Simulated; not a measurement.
# Electron–phonon scattering in CoPtO2 (R-3m)

Aim: how strongly do electrons couple to phonons in CoPtO2 (R-3m), and what resistivity does that give?

Method: DFT PBE, scalar-relativistic, plane waves, PAW; PAW set soft_1.

Experimental background.

For PtCoO2 (single crystal microstructured by focused ion beam), “Nearly-free electrons in a 5d delafossite oxide metal” (2015, arxiv:1510.02439) gives, by four-probe a.c. transport: in-plane resistivity at 300 K (in-plane resistivity at room temperature) 2.1 μΩ cm.

### Step 1. The structure

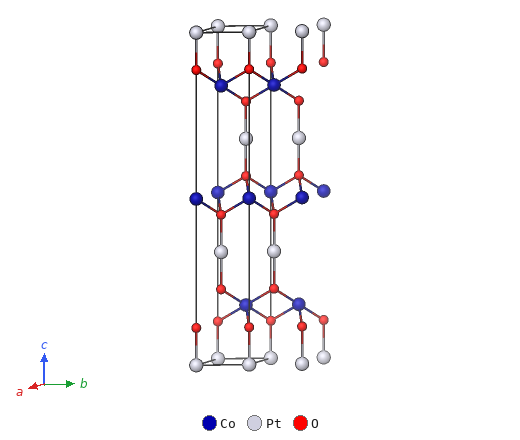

The cell as given, slightly off an axis (cobalt blue, platinum light grey, oxygen red). 1×2×1 cells are drawn. This picture shows the conventional cell, with its axes. Some periodic images of atoms are drawn too.

### Step 2. Relaxing cell and atoms

The structure is brought to rest under this functional.

Input file input.yaml:

```yaml
crystal:
  lattice:
    - [1.4122699173, 0.8153744169, 5.9393891094]
    - [-1.4122699173, 0.8153744169, 5.9393891094]
    - [0.0, -1.6307488338, 5.9393891094]
  atoms:
    - { symbol: Co, position: [0.5, 0.5, 0.5] }
    - { symbol: Pt, position: [0.0, 0.0, 0.0] }
    - { symbol: O, position: [0.88775597, 0.88775597, 0.88775597] }
    - { symbol: O, position: [0.11224403, 0.11224403, 0.11224403] }
kpoints:
  mp_grid: { grid: [12, 12, 12] }
hamiltonian:
  xc: pbe
  pseudopotentials: { kind: paw, paw: { folder: soft_1 } }
scf:
  occupations: { method: gaussian, width: 0.1 }
output:
  forces: true
  stress: true
  eigenvalues: true
relax:
  adjacent_minimum: "off"
  f_tol: 0.005
  max_steps: 80
  cell: { stress_tol: 0.05 }
```

Run with:

```console
$ dft run input.yaml --threads 16 --pin off --max-ram 92160MiB --backend cuda --events-out ev --progress --plain --runs-dir out --max-vram 78GiB
```

Numbers of over 12 decimals in the logs are rounded to 6 here.

What it wrote:

```text
basis.fft_grid_basis auto: the FFT boxes are laid along the combinations [[1, 0, -1], [0, 1, -1], [0, 0, 1]] of the cell's own vectors, 2.825, 2.825 and 6.159 Å long. The dense box has 20×20×45 points. Along the cell's own vectors, as sized, it would have 45×45×45, 5.06 times as many. Of the 12 symmetry operations that the crystal satisfies within crystal.symmetry.tolerance (time reversal apart; of a slab, those that [...]
Engine: dft, aarch64-unknown-linux-gnu
Pseudopotentials: kind: paw
Pseudopotential: Co, paw, valence charge 17, recommended cutoff 420 eV (normal), soft_1/Co.paw
Pseudopotential: Pt, paw, valence charge 18, recommended cutoff 420 eV (normal), soft_1/Pt.paw
Pseudopotential: O, paw, valence charge 6, recommended cutoff 420 eV (normal), soft_1/O.paw
Functional definition: PBE
  parameter kappa = 0.804
  parameter beta = 0.066725
  exchange = pbe_x(kappa = kappa, mu = beta*pi^2/3)
  correlation = pbe_c(beta = beta)
[...]
Crystal: 4 atoms, lattice volume = 41.036 Å³
Basis set: ecut = 420 eV, 805 PW (Γ), FFT grids on a1−a3, a2−a3, a3, exchange–correlation on 40×40×90 points (8 copies of the dense FFT grid, shifted against one another)
Bands: 29, of which v1, the nominal top of the filled ones, is band 24 counted from 1 (23 counted from 0)
Symmetry: 12 space group operations
Space group: R-3m (ITA 166), of the structure as read, at distance tolerance 3.4e-5 Å
k-points: 189 of 1728
Non-local potential: Co, projectors of the file, l = 0: 3, l = 1: 2, l = 2: 3, l = 3: 1
Non-local potential: Pt, projectors of the file, l = 0: 3, l = 1: 2, l = 2: 2, l = 3: 1
Non-local potential: O, projectors of the file, l = 0: 2, l = 1: 2, l = 2: 1
PAW form: soft (Blöchl's): semilocal exchange-correlation on the pseudo side does not see the compensation charge
PAW one-centre angular grid: Co, 590 points (default); XC on 64 Gauss nodes
PAW one-centre angular grid: Pt, 590 points (default); XC on 64 Gauss nodes
PAW one-centre angular grid: O, 110 points (default); XC on 64 Gauss nodes
Initial density: superposition of atomic densities (chi_scale 0.1, normalization cell, long waves kept (reshape's long-wave potential 0.27 eV rms))
Initial wavefunctions: pseudopotential atomic-orbital guess
[...]
Functional: x = pbe(κ = 0.804, μ = 0.219515), c = pbe(β = 0.066725)
SCF iter   1: F=—  HF=-18789.523585 eV  |F-HF|=—  |Δ(HF+E_count)|=         —  Δρ=4.32e-1  dr2=9.48e1  ethr=3.10e-3  ⟨swp⟩=4.5  Hψ=19319  notcnv=0
preconditioner: auto → Kerker (q_TF=auto, 2.791 Å⁻¹)  [metal: Δε(μ)=0.009 eV  Ē_g=11.063 eV  σ=0.100 eV  W_gap=0.05  n_scr=16 (ndim 8)  ℏωp=32.3 eV  f_vac=0.000  D(μ)=2.88/eV (n_scr^D=36)]
SCF iter   2: F=—  HF=-18784.700227 eV  |F-HF|=—  |Δ(HF+E_count)|=    4.82e0  Δρ=8.26e-2  dr2=1.27e0  ethr=3.10e-3  ⟨swp⟩=3.0  Hψ=13320  notcnv=0
[...]
SCF iter  12: F=-18784.103781 eV  HF=-18784.103781 eV  |F-HF|=6.21e-9  |Δ(HF+E_count)|=   1.17e-7  Δρ=8.52e-6  dr2=4.63e-8  ethr=2.13e-10  ⟨swp⟩=3.3  Hψ=20299  notcnv=0
SCF 1 converged in 12 iterations: F = -18784.103781 eV  dr2 = 4.63e-8
  greatest PAW one-centre occupation: 1.000 electrons in one spin orbital (limit 2), on the Co atom at site 0 (counted from 0), in its partial waves of l = 1
relax step   1: F+E_penalty+E_count = -18784.10378054 eV  Δ(F+E_penalty+E_count) = +0.000e0 eV  max|allowed force component| = 4.484e-2 eV/Å  Δτ_max = 0.0000 Å  P = +6.359 GPa  Ω = 41.036 Å³  (12 SCF iters, dr2 threshold 1.00e-7 eV, accepted)
[...]
Crystal: 4 atoms, lattice volume = 41.805 Å³
Basis set: ecut = 420 eV, 829 PW (Γ), FFT grids on a1−a3, a2−a3, a3, exchange–correlation on 40×40×90 points (8 copies of the dense FFT grid, shifted against one another)
[...]
iter 1 solved again at ethr=5.79e-5 eV; its pass at ethr=3.10e-3 eV (dr2=2.72e-2 eV) is discarded
[...]
SCF 2 converged in 7 iterations: F = -18784.119489 eV  dr2 = 2.62e-7
[...]
SCF 3 converged in 6 iterations: F = -18784.120843 eV  dr2 = 6.20e-8
[...]
SCF 4 converged in 6 iterations: F = -18784.120962 eV  dr2 = 1.27e-8
[...]
SCF 5 converged in 6 iterations: F = -18784.120967 eV  dr2 = 8.57e-10
[...]
SCF 6 converged in 7 iterations: F = -18784.124327 eV  dr2 = 1.76e-11
[...]
SCF 7 converged in 6 iterations: F = -18784.124269 eV  dr2 = 1.50e-9
[...]
SCF iter   4: F=—  HF=-18784.124345 eV  |F-HF|=—  |Δ(HF+E_count)|=  2.84e-10  Δρ=4.45e-7  dr2=3.32e-10  ethr=2.24e-12  ⟨swp⟩=1.8  Hψ=7510  notcnv=0
SCF iter   5: F=—  HF=-18784.124345 eV  |F-HF|=—  |Δ(HF+E_count)|=  2.18e-11  Δρ=1.62e-7  dr2=4.67e-11  ethr=1.00e-12  ⟨swp⟩=1.0  Hψ=5481  notcnv=0
SCF iter   6: F=-18784.124345 eV  HF=-18784.124345 eV  |F-HF|=7.28e-12  |Δ(HF+E_count)|=  7.28e-12  Δρ=5.85e-8  dr2=1.95e-12  ethr=1.00e-12  ⟨swp⟩=4.0  Hψ=16971  notcnv=0
SCF 8 converged in 6 iterations: F = -18784.124345 eV  dr2 = 1.95e-12
relax step   8: F+E_penalty+E_count = -18784.12434468 eV  Δ(F+E_penalty+E_count) = -7.537e-5 eV  max|allowed force component| = 6.932e-5 eV/Å  Δτ_max = 0.0000 Å  P = +0.005 GPa  Ω = 42.115 Å³  stress off target by 7.06e-3 GPa  SCF on the basis re-selected at this cell (its energy is not comparable with the rows above)  (6 SCF iters)
basis re-selected at this cell: Δ(F+E_penalty+E_count) = -7.537e-5 eV, ΔP = +0.001 GPa vs the last step (what re-selecting the basis moved, of the pressure what is left beyond the Pulay correction that the steps carried, after the strain that the cell walked since its last selection, with what the two solves' SCF thresholds leave and, on support functions, any second-order correction that the steps lacked; it is no m [...]
SCF converged after 6 iterations
Free energy (F): -18784.124345 eV
Harris-Foulkes:  -18784.124345 eV  (|F-HF|=7.28e-12)
Internal energy: -18784.117156 eV  (E = F + TS)
E sigma→0 (E₀):  -18784.120750 eV
Entropy (-TS):   -0.007189 eV (-1.797 meV/atom)
Fermi energy:    16.024893 eV
--- Per-component energies (eV) ---
  E_band       = -497.646545
  E_kinetic    = 1222.590445
  E_local      = -5538.488548  (includes V_loc(G=0)·N_el)
  E_nonlocal   = 744.672921
  E_hartree    = 2299.882917
  E_xc         = -465.422821
  E_vxc        = -569.845038  (∫ρ·V_xc dr)
  E_paw        = -11379.737009  (= ΣΔE_a)
  E_vpaw       = -956.344803  (= ΣTr[D̂ρ^β])
  E_aug_tail   = 0.002654  (compensation charges beyond the density's cutoff)
  E_ewald      = -5667.617715
  E_smearing   = -0.007189  (= −TS)
  E_closure    = 0.000000  (closes the sum)
  Σ components = -18784.124345   (vs F -18784.124345, Δ=0.00e0)
--- Forces (eV/Å), atoms counted from 1 ---
  atom   1  Co     0.00000000     0.00000000    -0.00000000
  atom   2  Pt    -0.00000000     0.00000000     0.00000000
  atom   3  O     -0.00000000    -0.00000000    -0.00006932
  atom   4  O      0.00000000     0.00000000     0.00006932
  max |Σ_I F_I| component: 1.36e-20 eV/Å
--- Stress (GPa, compression-positive) ---
        0.007059       0.000000      -0.000000
        0.000000       0.007059       0.000000
       -0.000000       0.000000       0.002029
  P = ⅓ Tr σ = 0.0054 GPa (0.054 kbar)
--- Band table (eV; the first three rows and the last of 189) ---
  k-point 0: bands = [... 20 lower, 14.0919, 14.3942, 14.3942, 14.5170, 17.7915, 17.7915, 18.6013, 21.4496, ... 1 higher]
  k-point 1: bands = [... 20 lower, 14.1189, 14.3822, 14.5363, 14.5565, 17.6335, 17.7290, 18.7180, 21.8561, ... 1 higher]
  k-point 2: bands = [... 20 lower, 14.1144, 14.4119, 14.7021, 14.8508, 17.2929, 17.5716, 18.9659, 22.8502, ... 1 higher]
  k-point 188: bands = [... 20 lower, 14.1863, 15.1315, 15.2074, 15.2074, 17.3855, 17.3855, 19.8417, 20.3897, ... 1 higher]
--- Relaxed structure (6 steps of the walk, 6 accepted, 2 SCFs on fresh bases) ---
  F+E_penalty+E_count = -18784.12434468 eV   max|allowed force component| = 6.932e-5 eV/Å   (the final SCF, on the basis selected at the relaxed cell)
  cell:  # Å, volume = 42.1150 Å³
    - [1.426514, 0.823598, 5.974396]
    - [-1.426514, 0.823598, 5.974396]
    - [0, -1.647196, 5.974396]
  atoms:
    - { symbol: Co, position: [0.500000, 0.500000, 0.500000] }
    - { symbol: Pt, position: [0, 0, 0] }
    - { symbol: O, position: [0.887652, 0.887652, 0.887652] }
    - { symbol: O, position: [0.112348, 0.112348, 0.112348] }
```

Run time: 7.6 s. Hardware: 1 × NVIDIA GB200 with 16 threads of Arm Neoverse V2, shared host; peak memory 1.1 GiB.

This run has no spin polarisation although its electron count is odd.

The steps of the relaxation:

```
step  energy less that of the first step (eV)  largest force component (eV/Å)  pressure (GPa)  volume (Å³)
   1                                   0.0000                          0.0448            6.36        41.04
   2                                  -0.0157                          0.1401            1.79        41.80
   3                                  -0.0171                          0.0699            0.24        42.06
   4                                  -0.0172                          0.0057            0.00        42.09
   5                                  -0.0172                          0.0001            0.00        42.09
   6                                  -0.0205                          0.0002            0.13        42.09
   7                                  -0.0205                          0.0001            0.00        42.11
  8*                                  -0.0206                          0.0001            0.01        42.11
```

Relaxation steps marked * repeat the geometry before them on a plane-wave basis chosen anew for their cell, so energy and pressure can jump there. The log counts 2 steps on a newly chosen plane-wave basis, not all of them marked here; energy and pressure can jump at such steps.

Forces are held to the 12 operations that the run works with; a distortion that breaks them can't arise in this run.

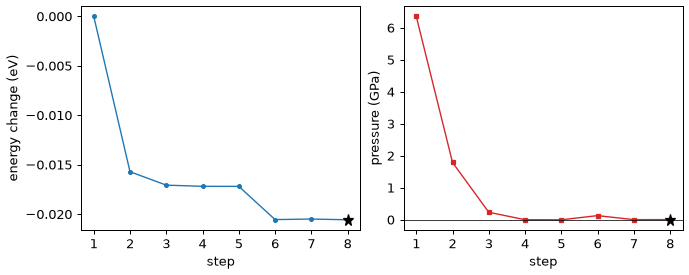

Energy and pressure along the relaxation. Stars mark steps on a basis chosen anew.

```
conventional cell, symmetrised  before   after  change
                         a (Å)   2.825   2.853  +1.0 %
                         b (Å)   2.825   2.853  +1.0 %
                         c (Å)  17.818  17.923  +0.6 %
              volume (Å³/atom)   10.26   10.53  +2.6 %
```

The relaxed structure:

```cif
data_structure
_symmetry_space_group_name_H-M 'P 1'
_symmetry_Int_Tables_number 1
_cell_length_a 6.1973
_cell_length_b 6.1973
_cell_length_c 6.1973
_cell_angle_alpha 26.616
_cell_angle_beta 26.616
_cell_angle_gamma 26.616
_cell_volume 42.11
loop_
_atom_site_label
_atom_site_type_symbol
_atom_site_fract_x
_atom_site_fract_y
_atom_site_fract_z
_atom_site_occupancy
Co1 Co 0.50000 0.50000 0.50000 1
Pt2 Pt 0.00000 0.00000 0.00000 1
O3 O 0.88765 0.88765 0.88765 1
O4 O 0.11235 0.11235 0.11235 1
```

This step gave:

| Item | Value |
| --- | --- |
| pressure | 0.005383 GPa |
| volume per atom | 10.53 Å³/atom |
| metallic on mesh | yes |
| gap on the k-mesh | 0 eV |

The largest force is now 6.9e-5 eV/Å and the largest stress component 0.0071 GPa.

### Step 3. Relaxing tightly for phonons

No force is left; the cell is relaxed once more with another smearing and tight thresholds.

input.yaml, the sections that differ from step 2:

```yaml
crystal:
  lattice:
    - [1.4265136375, 0.8235980326, 5.9743960499]
    - [-1.4265136375, 0.8235980326, 5.9743960499]
    - [0.0, -1.6471960652, 5.9743960499]
  atoms:
    - { symbol: Co, position: [0.5, 0.5, 0.5] }
    - { symbol: Pt, position: [0.0, 0.0, 0.0] }
    - { symbol: O, position: [0.8876522111, 0.8876522111, 0.8876522111] }
    - { symbol: O, position: [0.1123477889, 0.1123477889, 0.1123477889] }
scf:
  occupations: { method: methfessel_paxton, width: 0.2 }
relax:
  adjacent_minimum: "off"
  f_tol: 0.001
  max_steps: 60
  cell: { stress_tol: 0.01 }
# kpoints, hamiltonian, output: as in step 2
```

What it wrote:

```text
[the first part of the log is left out]
  E_vpaw       = -956.333326  (= ΣTr[D̂ρ^β])
  E_aug_tail   = 0.002655  (compensation charges beyond the density's cutoff)
  E_ewald      = -5667.621234
  E_smearing   = -0.001752  (= −TS)
  E_closure    = -0.000000  (closes the sum)
  Σ components = -18784.121422   (vs F -18784.121422, Δ=0.00e0)
--- Forces (eV/Å), atoms counted from 1 ---
  atom   1  Co     0.00000000     0.00000000    -0.00000000
  atom   2  Pt     0.00000000     0.00000000    -0.00000000
[...]
P = ⅓ Tr σ = 0.0030 GPa (0.030 kbar)
--- Band table (eV; the first three rows and the last of 189) ---
[...]
--- Relaxed structure (3 steps of the walk, 3 accepted, 1 SCFs on fresh bases) ---
[...]
cell:  # Å, volume = 42.1162 Å³
    - [1.426700, 0.823705, 5.973014]
    - [-1.426700, 0.823705, 5.973014]
    - [0, -1.647411, 5.973014]
  atoms:
    - { symbol: Co, position: [0.500000, 0.500000, 0.500000] }
    - { symbol: Pt, position: [0, 0, 0] }
    - { symbol: O, position: [0.887648, 0.887648, 0.887648] }
    - { symbol: O, position: [0.112352, 0.112352, 0.112352] }
```

The job ended after 4.1 s (1 × NVIDIA GB200 with 16 threads; peak memory 1.1 GiB; 17 s of CPU time).

Little changed from the start: no atom moved by 0.005 Å and no cell edge by 0.1 %.

This step gave:

* pressure: 0.003025 GPa

The largest force is now 1.2e-4 eV/Å and the largest stress component 0.0073 GPa, small enough for phonons.

(Part 1 of 4 ends here.)

[Logs are printed without paths, hosts, clocks, repeated set-up lines and the standing remarks that a program may print on its own settings, such as how far it seeks lower states.]

[Hosts, paths, dates, database ids (printed as entryN), source tags and the programs' standing remarks are cut or masked in the printed files.]
